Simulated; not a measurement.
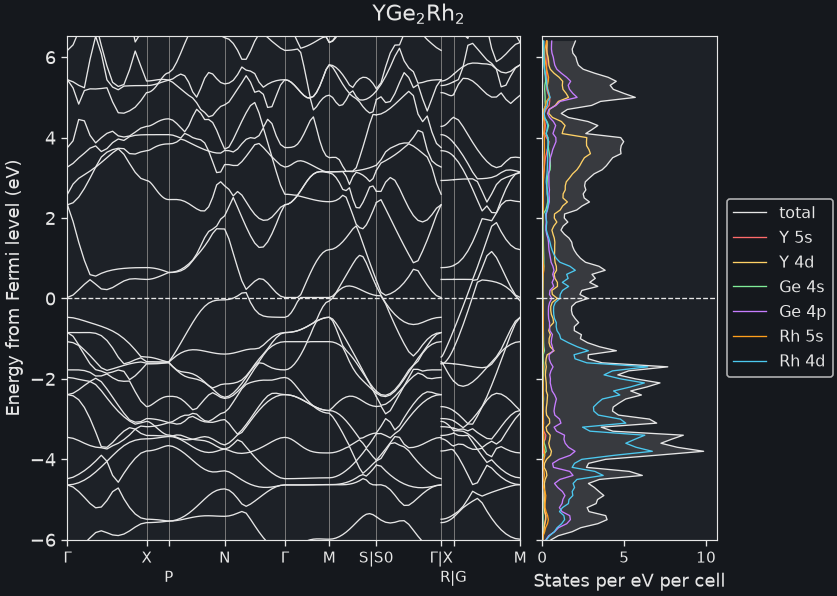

Band structure and density of states. Energies are counted from the Fermi level. The partial curves are projected on Löwdin-orthogonalised atomic shells.

What lattice type does the k path imply?

Answer. A body-centred tetragonal lattice: the path Γ–X–P–N–Γ–M–S|S0–Γ|X–R|G–M runs through the special points of its Brillouin zone.

Input of the run:

```
crystal:
  lattice:
    - [-2.0390283346, 2.0390283346, 5.1334885147]
    - [2.0390283346, -2.0390283346, 5.1334885147]
    - [2.0390283346, 2.0390283346, -5.1334885147]
  atoms:
    - { symbol: "Y", position: [0.0, 0.0, 0.0] }
    - { symbol: Ge, position: [0.3787131601, 0.3787131601, 0.0] }
    - { symbol: Ge, position: [0.6212868399, 0.6212868399, 0.0] }
    - { symbol: Rh, position: [0.75, 0.25, 0.5] }
    - { symbol: Rh, position: [0.25, 0.75, 0.5] }
basis:
  ecutwfc: 420
kpoints:
  mp_grid: { grid: [12, 12, 12] }
  band_path:
    path:
      - [[0.0, 0.0, 0.0], [0.0, 0.0, 0.5], [0.25, 0.25, 0.25], [0.0, 0.5, 0.0], [0.0, 0.0, 0.0], [0.5, 0.5, -0.5], [0.28944222, 0.71055778, -0.28944222]]
      - [[-0.28944222, 0.28944222, 0.28944222], [0.0, 0.0, 0.0]]
      - [[0.0, 0.0, 0.5], [-0.07888444, 0.07888444, 0.5]]
      - [[0.5, 0.5, -0.07888444], [0.5, 0.5, -0.5]]
    npoints: 14
hamiltonian:
  xc: pbesol
scf:
  occupations: { method: gaussian, width: 0.1 }
  n_extra_bands: 12
output:
  forces: true
  stress: true
  eigenvalues: true
  populations: true
  dos: { projected: true, de: 0.02, nscf_kmesh: { grid: [18, 18, 18] } }
  bader: true
  write_density: true
  write_potential: true
  elf: true
  volumetric_format: npy
```

Run as:
```bash
dft run input.yaml --threads 1 --pin off --max-ram 2560MiB --backend cpu --events-out ev --progress --plain --runs-dir out
```

Is there a gap at the Fermi level?

Answer. A metal: bands cross the Fermi level along this path.

Where is the centre of the Y 4d band?

Answer. Over the range shown, the centre of the Y 4d weight lies 2.1 eV above the Fermi level, and about 20 % of the shell is filled.

The PBEsol single point behind this (5 atoms in its input) took 3.2 min on one thread of Arm Neoverse V2, with a peak memory of 1.3 GiB. The host was shared, so the time is rough. The program was a development build.
